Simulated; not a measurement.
## YIr2Si2: a changed input and its effect

System: YIr2Si2 (I4/mmm, 10 atoms in the cell).
Method of the first run: DFT r2SCAN, scalar-relativistic, plane waves, PAW, spin-polarised.

The structure derives from an entry of the Crystallography Open Database. Text and figures count atoms from 1; the logs count them from 0 in places.

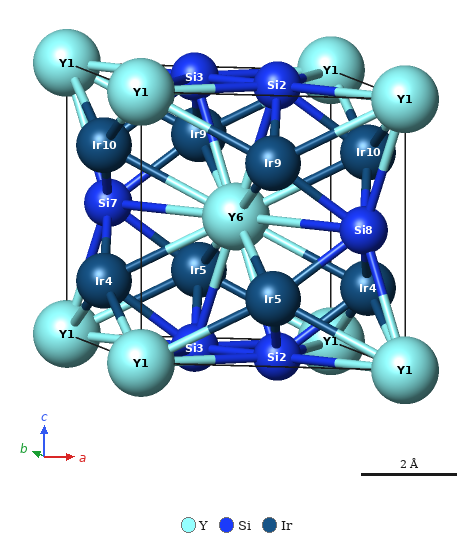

Fig. 1: The input geometry (ball-and-stick view of the cell of the calculation, seen slightly off an axis; atoms are numbered from 1 in the order of the input).

### Input, the first run
```yaml
crystal:
  lattice:
    - [-2.0321441503, 2.0321441503, -4.9624048363]
    - [-2.0321441503, 2.0321441503, 4.9624048363]
    - [4.0642883005, 4.0642883005, 0.0]
  atoms:
    - { symbol: "Y", position: [0.0, 0.0, 0.0] }
    - { symbol: Si, position: [-0.3776475698, 0.3776475698, 0.0] }
    - { symbol: Si, position: [-0.6223524302, 0.6223524302, 0.0] }
    - { symbol: Ir, position: [0.0, 0.5, 0.25], spin: 1.0 }
    - { symbol: Ir, position: [-0.5, 0.0, 0.25], spin: 1.0 }
    - { symbol: "Y", position: [0.5, 0.5, 0.5] }
    - { symbol: Si, position: [0.1223524302, 0.8776475698, 0.5] }
    - { symbol: Si, position: [-0.1223524302, 1.1223524302, 0.5] }
    - { symbol: Ir, position: [0.5, 1.0, 0.75], spin: -1.0 }
    - { symbol: Ir, position: [0.0, 0.5, 0.75], spin: -1.0 }
basis:
  ecutwfc: 500
  ecutrho_ratio: 4
kpoints:
  mp_grid: { grid: [6, 6, 6] }
hamiltonian:
  xc: r2scan
scf:
  occupations: { method: gaussian, width: 0.05 }
  lower_state_search: "off"
output:
  forces: true
  stress: true
  eigenvalues: true
  populations: true
magnetization:
  spin_polarized: true
```

Command:
```bash
dft run input.yaml --threads 4 --pin off --max-ram 10240MiB --backend cpu --events-out ev --progress --plain --runs-dir out
```

Hardware: 4 threads of Arm Neoverse V1, 24 GiB of memory available, shared host.

### Output, shortened to warnings, some set-up lines, iterations and results (the first run)
```
WARN: the starting moments were not kept: the SCF closed with an absolute magnetisation of 2.3e-5 μB, where they sum to 4 μB in size (4 sites). That is at most 0.1 of that sum. Measured as dr2_m measures the in/out step, that magnetisation stands 1.6e-11 eV from none, at or under the dr2_threshold of 1.0e-7 eV: it is no larger than a step whose dr2_m would equal this threshold. The system may …
Basis set: ecut = 500 eV, 4201 PW (Γ), exchange–correlation on 180×180×180 points (64 copies of the dense FFT grid, shifted against one another)
Symmetry: 8 space group operations
k-points: 52 of 216
Initial density: superposition of atomic densities (chi_scale 0.1, normalization cell, long waves kept (reshape's long-wave potential 0.00 eV rms))
[...]
SCF iter   1: F=-58080.170465 eV  HF=-58081.923935 eV  |F-HF|=1.75e0  |Δ(HF+E_count)|=         —  Δρ=4.01e-2 (↑4.01e-2 ↓4.01e-2)  dr2=4.30e0  dr2_τ=2.07e-1  dr2_m=1.32e0  …
SCF iter   2: F=-58081.911573 eV  HF=-58082.059362 eV  |F-HF|=1.48e-1  |Δ(HF+E_count)|=   1.35e-1  Δρ=2.84e-2 (↑2.84e-2 ↓2.84e-2)  dr2=1.43e0  dr2_τ=2.85e-2  dr2_m=7.36e-1  …
SCF iter   3: F=-58082.338958 eV  HF=-58082.142692 eV  |F-HF|=1.96e-1  |Δ(HF+E_count)|=   8.33e-2  Δρ=1.86e-2 (↑1.86e-2 ↓1.86e-2)  dr2=3.05e-1  dr2_τ=1.96e-2  dr2_m=4.15e-1  …
SCF iter   4: F=-58082.372741 eV  HF=-58082.271841 eV  |F-HF|=1.01e-1  |Δ(HF+E_count)|=   1.29e-1  Δρ=1.26e-2 (↑1.26e-2 ↓1.26e-2)  dr2=3.71e-2  dr2_τ=3.88e-3  dr2_m=2.33e-1  …
SCF iter   5: F=-58082.392180 eV  HF=-58082.328397 eV  |F-HF|=6.38e-2  |Δ(HF+E_count)|=   5.66e-2  Δρ=9.46e-3 (↑9.46e-3 ↓9.46e-3)  dr2=4.62e-3  dr2_τ=2.10e-3  dr2_m=1.33e-1  …
[... 8 lines ...]
SCF iter  14: F=-58082.409505 eV  HF=-58082.409505 eV  |F-HF|=7.76e-8  |Δ(HF+E_count)|=   1.24e-6  Δρ=3.63e-6 (↑3.63e-6 ↓3.63e-6)  dr2=8.31e-9  dr2_τ=2.15e-10  dr2_m=1.81e-8  …
SCF iter  15: F=-58082.409505 eV  HF=-58082.409505 eV  |F-HF|=2.75e-8  |Δ(HF+E_count)|=   9.07e-8  Δρ=2.15e-6 (↑2.15e-6 ↓2.15e-6)  dr2=3.47e-9  dr2_τ=8.07e-11  dr2_m=6.27e-9  …
SCF iter  16: F=-58082.409505 eV  HF=-58082.409505 eV  |F-HF|=7.06e-10  |Δ(HF+E_count)|=   4.73e-8  Δρ=4.26e-7 (↑4.26e-7 ↓4.26e-7)  dr2=4.12e-10  dr2_τ=7.95e-12  …
SCF iter  17: F=-58082.409505 eV  HF=-58082.409505 eV  |F-HF|=2.47e-10  |Δ(HF+E_count)|=  7.71e-10  Δρ=2.21e-7 (↑2.21e-7 ↓2.21e-7)  dr2=1.79e-10  dr2_τ=2.01e-12  …
SCF 1 converged in 17 iterations: F = -58082.409505 eV  dr2 = 1.79e-10
this state was not tested for a lower state beside it, because the mixer in use, unlike msr1, does not test its closes by its own steps (another_mixer; see scf.mixing.algorithm and scf.lower_state_search)
SCF converged after 17 iterations
Magnetization: 0.0000 μB (53.0000 up, 53.0000 down)
Absolute magnetization: 0.0000 μB (∫|ρ↑−ρ↓|, with the PAW one-centre terms)
Spin contamination: 0.0000 ħ² per cell (⟨S²⟩ above its minimum at these occupations)
Per-site moments (μB) at R_I (Å): [(1.0384645922833681e-9, 1.2869605928867385), (-1.0619124642367941e-10, 0.9878138539917131), (-1.0619100163859163e-10, 0.9878138539917131), (-2.5611704064411493e-7, 0.987813853991713), (-2.561170406119703e-7, 0.9878138539917131), (1.0384643306289017e-9, …
Free energy (F): -58082.409505 eV
Harris-Foulkes:  -58082.409505 eV  (|F-HF|=2.47e-10)
Internal energy: -58082.404293 eV  (E = F + TS)
E sigma→0 (E₀):  -58082.406899 eV
Entropy (-TS):   -0.005212 eV (-0.521 meV/atom)
Fermi energy:    16.436711 eV
--- Per-component energies (eV) ---
  E_band       = -969.335235
  E_kinetic    = 3287.975979
  E_local      = -8738.407431  (includes V_loc(G=0)·N_el)
  E_nonlocal   = 489.243658
  E_hartree    = 3470.764339
  E_xc         = -1576.524929
  E_vxc        = -1997.487581  (∫ρ·V_xc dr)
  E_paw        = -44760.909049  (= ΣΔE_a)
  E_vpaw       = -1069.350709  (= ΣTr[D̂ρ^β])
  E_aug_tail   = -0.000035  (compensation charges beyond the density's cutoff)
  E_vtau       = 117.162538  (kinetic-family band-sum trace: ∫τ·v_τ [+ j·A + Jᵃ·Aᵃ] dr)
  E_ewald      = -10252.665612
  E_core_change = -1.881213  (= ΣΔE_core)
  E_smearing   = -0.005212  (= −TS)
  E_closure    = 0.000000  (closes the sum)
  Σ components = -58082.409505   (vs F -58082.409505, Δ=0.00e0)
--- Forces (eV/Å), atoms counted from 1 ---
  atom   1  Y      0.00000004     0.00000004     0.00000000
  atom   2  Si    -0.00000001    -0.00000001    -0.00692956
  atom   3  Si    -0.00000001    -0.00000001     0.00692956
  atom   4  Ir     0.00000000     0.00000000     0.00000000
  atom   5  Ir     0.00000000     0.00000000     0.00000000
  atom   6  Y     -0.00000004    -0.00000004     0.00000000
  atom   7  Si     0.00000001     0.00000001    -0.00692956
  atom   8  Si     0.00000001     0.00000001     0.00692956
  atom   9  Ir     0.00000000     0.00000000     0.00000000
  atom  10  Ir     0.00000000     0.00000000     0.00000000
  max |Σ_I F_I| component: 6.94e-18 eV/Å
--- Stress (GPa, compression-positive) ---
       -0.256420       0.097496       0.000000
[...]
```

For the second run the input was changed thus:
```diff
-    - { symbol: Ir, position: [0.5, 1.0, 0.75], spin: -1.0 }
-    - { symbol: Ir, position: [0.0, 0.5, 0.75], spin: -1.0 }
+    - { symbol: Ir, position: [0.5, 1.0, 0.75], spin: 1.0 }
+    - { symbol: Ir, position: [0.0, 0.5, 0.75], spin: 1.0 }
```

Predict how the results change.

The energy is the same within 0.01 meV per atom. The number of SCF iterations is the same.

### Output, shortened to warnings, some set-up lines, iterations and results (the second run)
```
WARN: the starting moments were not kept: the SCF closed with an absolute magnetisation of 4.8e-5 μB, where they sum to 4 μB in size (4 sites). That is at most 0.1 of that sum. Measured as dr2_m measures the in/out step, that magnetisation stands 6.8e-11 eV from none, at or under the dr2_threshold of 1.0e-7 eV: it is no larger than a step whose dr2_m would equal this threshold. The system may …
Basis set: ecut = 500 eV, 4201 PW (Γ), exchange–correlation on 180×180×180 points (64 copies of the dense FFT grid, shifted against one another)
Symmetry: 16 space group operations
k-points: 52 of 216
Initial density: superposition of atomic densities (chi_scale 0.1, normalization cell, long waves kept (reshape's long-wave potential 0.00 eV rms))
[...]
SCF iter   1: F=-58080.203935 eV  HF=-58081.879975 eV  |F-HF|=1.68e0  |Δ(HF+E_count)|=         —  Δρ=5.26e-2 (↑5.26e-2 ↓2.51e-2)  dr2=4.29e0  dr2_τ=2.25e-1  dr2_m=1.45e0  …
SCF iter   2: F=-58081.924786 eV  HF=-58082.028868 eV  |F-HF|=1.04e-1  |Δ(HF+E_count)|=   1.49e-1  Δρ=3.49e-2 (↑3.49e-2 ↓2.14e-2)  dr2=1.43e0  dr2_τ=2.76e-2  dr2_m=7.89e-1  …
SCF iter   3: F=-58082.348321 eV  HF=-58082.136590 eV  |F-HF|=2.12e-1  |Δ(HF+E_count)|=   1.08e-1  Δρ=1.89e-2 (↑1.89e-2 ↓1.87e-2)  dr2=3.03e-1  dr2_τ=1.90e-2  dr2_m=4.27e-1  …
SCF iter   4: F=-58082.380297 eV  HF=-58082.273991 eV  |F-HF|=1.06e-1  |Δ(HF+E_count)|=   1.37e-1  Δρ=1.31e-2 (↑1.21e-2 ↓1.31e-2)  dr2=3.73e-2  dr2_τ=3.41e-3  dr2_m=2.31e-1  …
SCF iter   5: F=-58082.396053 eV  HF=-58082.333310 eV  |F-HF|=6.27e-2  |Δ(HF+E_count)|=   5.93e-2  Δρ=9.31e-3 (↑9.28e-3 ↓9.31e-3)  dr2=4.40e-3  dr2_τ=1.84e-3  dr2_m=1.28e-1  …
[... 8 lines ...]
SCF iter  14: F=-58082.409505 eV  HF=-58082.409502 eV  |F-HF|=2.55e-6  |Δ(HF+E_count)|=   3.45e-7  Δρ=6.93e-6 (↑6.78e-6 ↓6.93e-6)  dr2=6.00e-8  dr2_τ=1.80e-9  dr2_m=5.74e-8  …
SCF iter  15: F=-58082.409505 eV  HF=-58082.409505 eV  |F-HF|=3.27e-7  |Δ(HF+E_count)|=   2.66e-6  Δρ=1.56e-6 (↑1.56e-6 ↓1.43e-6)  dr2=7.48e-9  dr2_τ=2.17e-10  dr2_m=1.84e-9  …
SCF iter  16: F=-58082.409505 eV  HF=-58082.409505 eV  |F-HF|=5.92e-8  |Δ(HF+E_count)|=   2.83e-7  Δρ=8.62e-7 (↑8.62e-7 ↓7.63e-7)  dr2=3.36e-9  dr2_τ=2.78e-11  dr2_m=3.37e-10 …
SCF iter  17: F=-58082.409505 eV  HF=-58082.409505 eV  |F-HF|=9.31e-10  |Δ(HF+E_count)|=   6.04e-8  Δρ=3.99e-7 (↑3.99e-7 ↓3.77e-7)  dr2=7.64e-10  dr2_τ=5.22e-12  …
SCF 1 converged in 17 iterations: F = -58082.409505 eV  dr2 = 7.64e-10
this state was not tested for a lower state beside it, because the mixer in use, unlike msr1, does not test its closes by its own steps (another_mixer; see scf.mixing.algorithm and scf.lower_state_search)
SCF converged after 17 iterations
Magnetization: 0.0000 μB (53.0000 up, 53.0000 down)
Absolute magnetization: 0.0000 μB (∫|ρ↑−ρ↓|, with the PAW one-centre terms)
Spin contamination: 0.0000 ħ² per cell (⟨S²⟩ above its minimum at these occupations)
Per-site moments (μB) at R_I (Å): [(4.073351287180356e-6, 1.2869605928867385), (6.456879975766233e-7, 0.9878138539917131), (6.456879975576291e-7, 0.9878138539917131), (1.852730367487744e-6, 0.987813853991713), (1.8527303675736543e-6, 0.9878138539917131), (4.073351287084975e-6, 1.2869605928867385), …
Free energy (F): -58082.409505 eV
Harris-Foulkes:  -58082.409505 eV  (|F-HF|=9.31e-10)
Internal energy: -58082.404293 eV  (E = F + TS)
E sigma→0 (E₀):  -58082.406899 eV
Entropy (-TS):   -0.005212 eV (-0.521 meV/atom)
Fermi energy:    16.436706 eV
--- Per-component energies (eV) ---
  E_band       = -969.335580
  E_kinetic    = 3287.976184
  E_local      = -8738.407553  (includes V_loc(G=0)·N_el)
  E_nonlocal   = 489.243766
  E_hartree    = 3470.764258
  E_xc         = -1576.524940
  E_vxc        = -1997.487601  (∫ρ·V_xc dr)
  E_paw        = -44760.909148  (= ΣΔE_a)
  E_vpaw       = -1069.350802  (= ΣTr[D̂ρ^β])
  E_aug_tail   = -0.000035  (compensation charges beyond the density's cutoff)
  E_vtau       = 117.162543  (kinetic-family band-sum trace: ∫τ·v_τ [+ j·A + Jᵃ·Aᵃ] dr)
  E_ewald      = -10252.665612
  E_core_change = -1.881213  (= ΣΔE_core)
  E_smearing   = -0.005212  (= −TS)
  E_closure    = -0.000000  (closes the sum)
  Σ components = -58082.409505   (vs F -58082.409505, Δ=0.00e0)
--- Forces (eV/Å), atoms counted from 1 ---
  atom   1  Y      0.00000000     0.00000000     0.00000000
  atom   2  Si    -0.00000000    -0.00000000    -0.00693152
  atom   3  Si     0.00000000     0.00000000     0.00693152
  atom   4  Ir     0.00000000     0.00000000    -0.00000000
  atom   5  Ir     0.00000000     0.00000000    -0.00000000
  atom   6  Y      0.00000000     0.00000000     0.00000000
  atom   7  Si    -0.00000000    -0.00000000    -0.00693152
  atom   8  Si     0.00000000     0.00000000     0.00693152
  atom   9  Ir    -0.00000000    -0.00000000    -0.00000000
  atom  10  Ir    -0.00000000    -0.00000000    -0.00000000
  max |Σ_I F_I| component: 6.94e-18 eV/Å
--- Stress (GPa, compression-positive) ---
       -0.256414       0.097507       0.000000
[...]
```

### The two runs side by side

| quantity | the first run | the second run |
| --- | --- | --- |
| outcome | converged | converged |
| free energy per atom (eV) | −5808.2410 | −5808.2410 |
| energy per atom, smearing taken to zero (eV) | −5808.2407 | −5808.2407 |
| gap on the mesh (eV) | 0.00 | 0.00 |
| net moment of the cell (μB) | 0.00 | 0.00 |
| absolute moment of the cell (μB) | 0.00 | 0.00 |
| pressure (GPa) | −0.07 | −0.07 |
| largest force (eV/Å) | 0.007 | 0.007 |
| SCF iterations | 17 | 17 |
| irreducible k-points | 52 | 52 |
| plane waves at Γ | 4201 | 4201 |
| wall time (shared host) | 96 s | 88 s |

For both runs: Warnings: some starting moments were not kept; the state was not tested for a lower one. Spin–orbit coupling is left out, which matters for Ir.
